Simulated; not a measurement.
# Single-point calculation, with input and output: MoSi2

- system: MoSi2 (3 atoms in the cell)
- method: DFT PBE, scalar-relativistic, plane waves, PAW, no spin polarisation

The structure derives from an entry of the Crystallography Open Database. Figures and captions count atoms from 1; the log counts them from 0 in places.

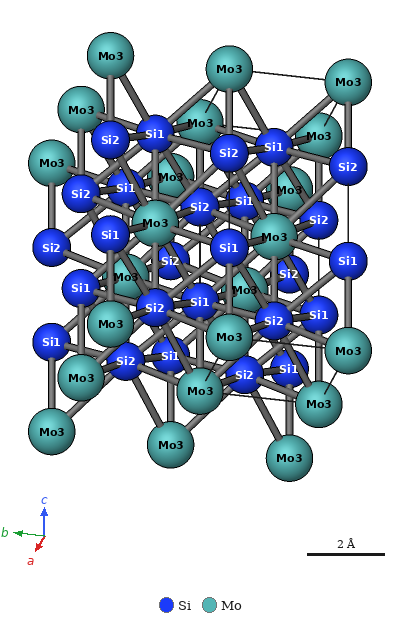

Fig. 1: The structure as given in the input (ball-and-stick view of the cell 2 times as large as that of the calculation, set on its symmetry axes, repeated 2 × 2 × 1, seen at an oblique angle; atoms are numbered from 1 in the order of the input).

Summary:

```tsv
quantity	value
outcome	converged
space group (tolerance 0.01 Å)	I4mm (107)
electrons treated	22
free energy	−6228.9347 eV
Fermi energy	16.024 eV
gap on the k-point mesh	none (metallic)
pressure	2.90 GPa
largest force (length of the vector)	2.178 eV/Å
hardware	2 threads of Arm Neoverse N1, 98 GiB of memory available, shared host
wall time	31 s (CPU time 61 s)
peak memory	0.41 GiB
```

Input file:
```yaml
crystal:
  lattice:
    - [0.0, -3.2, 0.0]
    - [3.2, 0.0, 0.0]
    - [-1.6, 1.6, 3.9305]
  atoms:
    - { symbol: Si, position: [0.333, 0.333, 0.666] }
    - { symbol: Si, position: [0.6860815418, 0.6860815418, 0.3721630836] }
    - { symbol: Mo, position: [0.0, 0.0, 0.0] }
basis:
  ecutwfc: 500
  fft_grid_basis: typed
kpoints:
  mp_grid: { grid: [12, 12, 12] }
hamiltonian:
  xc: pbe
  pseudopotentials: { kind: paw }
scf:
  occupations: { method: gaussian, width: 0.05 }
output:
  forces: true
  stress: true
  eigenvalues: true
  bader: true
  write_density: true
  volumetric_format: npy
```

Launch command:
```bash
dft run input.yaml --threads 2 --pin off --max-ram 4096MiB --backend cpu --events-out ev --progress --plain --runs-dir out
```

Log:
```
Engine: dft, aarch64-unknown-linux-gnu
Pseudopotentials: kind: paw
Pseudopotential: Si, paw, valence charge 4, recommended cutoff 420 eV (normal), Si.paw
Pseudopotential: Mo, paw, valence charge 14, recommended cutoff 420 eV (normal), Mo.paw
Functional definition: PBE
  parameter kappa = 0.804
  parameter beta = 0.06672455060314922
  exchange = pbe_x(kappa = kappa, mu = beta*pi^2/3)
  correlation = pbe_c(beta = beta)
Crystal: 3 atoms, lattice volume = 40.248 Å³
Basis set: ecut = 500 eV, 1039 PW (Γ), exchange–correlation on 48×48×72 points (8 copies of the dense FFT grid, shifted against one another)
Bands: 15, of which v1, the nominal top of the filled ones, is band 11 counted from 1 (10 counted from 0)
Symmetry: 8 space group operations
Space group: I4mm (ITA 107), of the structure as read, at distance tolerance 3.4e-5 Å
k-points: 163 of 1728 (time reversal used)
Non-local potential: Si, projectors of the file, l = 0: 2, l = 1: 2, l = 2: 2
Non-local potential: Mo, projectors of the file, l = 0: 3, l = 1: 2, l = 2: 2, l = 3: 1
PAW form: soft (Blöchl's): semilocal exchange-correlation on the pseudo side does not see the compensation charge
PAW one-centre angular grid: Si, 110 points (default); XC on 64 Gauss nodes
PAW one-centre angular grid: Mo, 590 points (default); XC on 64 Gauss nodes
Initial density: superposition of atomic densities (neutral atoms: chi_scale 0, normalization atom), corrected by the library's trained network
Initial wavefunctions: pseudopotential atomic-orbital guess
Functional: x = pbe(κ = 0.804, μ = 0.2195149727645171), c = pbe(β = 0.06672455060314922)
SCF iter   1: F=—  HF=-6228.938004 eV  |F-HF|=—  |Δ(HF+E_count)|=         —  Δρ=5.65e-3  dr2=1.34e-2  ethr=1.77e-3  ⟨swp⟩=5.4  Hψ=14157  notcnv=0
preconditioner: auto → Kerker (q_TF=auto, 2.467 Å⁻¹)  [metal: Δε(μ)=0.042 eV  Ē_g=7.690 eV  σ=0.050 eV  W_gap=0.44  n_scr=10 (ndim 8)  ℏωp=21.9 eV  f_vac=0.000  D(μ)=0.47/eV (n_scr^D=0)]
SCF iter   2: F=—  HF=-6228.935797 eV  |F-HF|=—  |Δ(HF+E_count)|=   2.21e-3  Δρ=2.99e-3  dr2=4.06e-3  ethr=6.08e-5  ⟨swp⟩=1.0  Hψ=3756  notcnv=0
SCF iter   3: F=—  HF=-6228.934792 eV  |F-HF|=—  |Δ(HF+E_count)|=   1.01e-3  Δρ=5.55e-4  dr2=2.44e-4  ethr=1.85e-5  ⟨swp⟩=2.6  Hψ=4009  notcnv=0
SCF iter   4: F=—  HF=-6228.934741 eV  |F-HF|=—  |Δ(HF+E_count)|=   5.12e-5  Δρ=1.75e-4  dr2=9.64e-6  ethr=1.11e-6  ⟨swp⟩=2.3  Hψ=3371  notcnv=0
SCF iter   5: F=—  HF=-6228.934741 eV  |F-HF|=—  |Δ(HF+E_count)|=   4.55e-7  Δρ=3.27e-5  dr2=4.17e-7  ethr=4.38e-8  ⟨swp⟩=2.1  Hψ=3515  notcnv=0
SCF iter   6: F=-6228.934741 eV  HF=-6228.934741 eV  |F-HF|=3.81e-9  |Δ(HF+E_count)|=   3.30e-8  Δρ=5.31e-6  dr2=9.63e-9  ethr=4.55e-10  ⟨swp⟩=5.2  Hψ=11152  notcnv=0
SCF 1 converged in 6 iterations: F = -6228.934741 eV  dr2 = 9.63e-9
  greatest PAW one-centre occupation: 0.998 electrons in one spin orbital (limit 2), on the Mo atom at site 2 (counted from 0), in its partial waves of l = 0
```

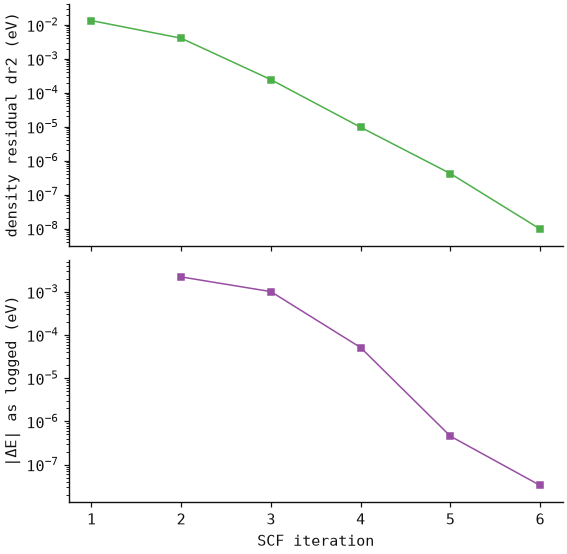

Fig. 2: Convergence of the self-consistent field: density residual dr2 and size of the energy change against the SCF iteration. The residual falls at every step.

```
SCF converged after 6 iterations
Free energy (F): -6228.934741 eV
Harris-Foulkes:  -6228.934741 eV  (|F-HF|=3.81e-9)
Internal energy: -6228.934263 eV  (E = F + TS)
E sigma→0 (E₀):  -6228.934502 eV
Entropy (-TS):   -0.000478 eV (-0.159 meV/atom)
Fermi energy:    16.024001 eV
--- Per-component energies (eV) ---
  E_band       = -46.799242
  E_kinetic    = 531.351156
  E_local      = -1139.918438  (includes V_loc(G=0)·N_el)
  E_nonlocal   = 192.802938
  E_hartree    = 423.375211
  E_xc         = -298.479210
  E_vxc        = -328.822307  (∫ρ·V_xc dr)
  E_paw        = -4226.819054  (= ΣΔE_a)
  E_vpaw       = -148.960341  (= ΣTr[D̂ρ^β])
  E_aug_tail   = 0.000019  (compensation charges beyond the density's cutoff)
  E_ewald      = -1711.246886
  E_smearing   = -0.000478  (= −TS)
  E_closure    = -0.000000  (closes the sum)
  Σ components = -6228.934741   (vs F -6228.934741, Δ=0.00e0)
--- Forces (eV/Å), atoms counted from 1 ---
  atom   1  Si     0.00000000    -0.00000000     1.07635931
  atom   2  Si    -0.00000000     0.00000000    -2.17776680
  atom   3  Mo     0.00000000     0.00000000     1.10140733
  max |Σ_I F_I| component: 1.54e-7 eV/Å
--- Stress (GPa, compression-positive) ---
        2.620051       0.000000      -0.000000
        0.000000       2.620051       0.000000
       -0.000000       0.000000       3.466864
  P = ⅓ Tr σ = 2.9023 GPa (29.023 kbar)
--- Band table (eV; the first three rows and the last of 163) ---
  k-point 0: bands = ["-44.7652", "-18.9838", "-18.7902", "-18.7902", "2.3776", "9.9422", "12.5185", "13.1152", "13.1152", "13.1553", "16.5676", "18.7174", "18.7567", "20.0956", "20.1330"]
  k-point 1: bands = ["-44.7652", "-18.9855", "-18.7903", "-18.7903", "2.4491", "9.6216", "12.7849", "13.1127", "13.1781", "13.1781", "16.5772", "18.2736", "18.8945", "19.4903", "19.4903"]
  k-point 2: bands = ["-44.7651", "-18.9902", "-18.7906", "-18.7906", "2.6584", "8.9256", "13.0027", "13.2491", "13.3658", "13.3658", "16.6035", "17.8225", "18.6072", "18.6072", "19.2841"]
  k-point 162: bands = ["-44.7299", "-19.0009", "-19.0009", "-18.9378", "7.4019", "9.3645", "9.3937", "9.3937", "13.0416", "14.1187", "14.1187", "15.9583", "18.3605", "20.0428", "20.0428"]
--- Bader charges: 3 sites ---
  site symbol  charge [e]  shift [e]
     0     Si     -0.0733     0.0026
     1     Si     -0.0770     0.0011
     2     Mo      0.1503     0.0037
  estimated error of the sums over rays = 1.1e-3 e
```

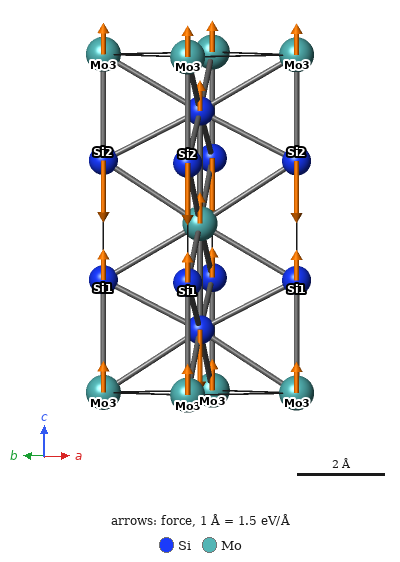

Fig. 3: Forces on the atoms as orange arrows (ball-and-stick view of the cell 2 times as large as that of the calculation, set on its symmetry axes, seen at an oblique angle; atoms are numbered from 1 in the order of the input). The largest act on Si2 (2.18 eV/Å); Mo3 (1.10 eV/Å); Si1 (1.08 eV/Å). The geometry is not a stationary point of this energy.

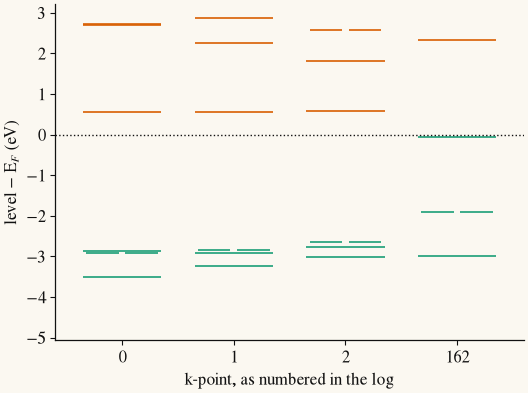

Fig. 4: Kohn–Sham levels near the Fermi level (dotted) at the few k-points that the log prints; levels within 0.02 eV of each other stand side by side. The system is metallic on the full mesh.
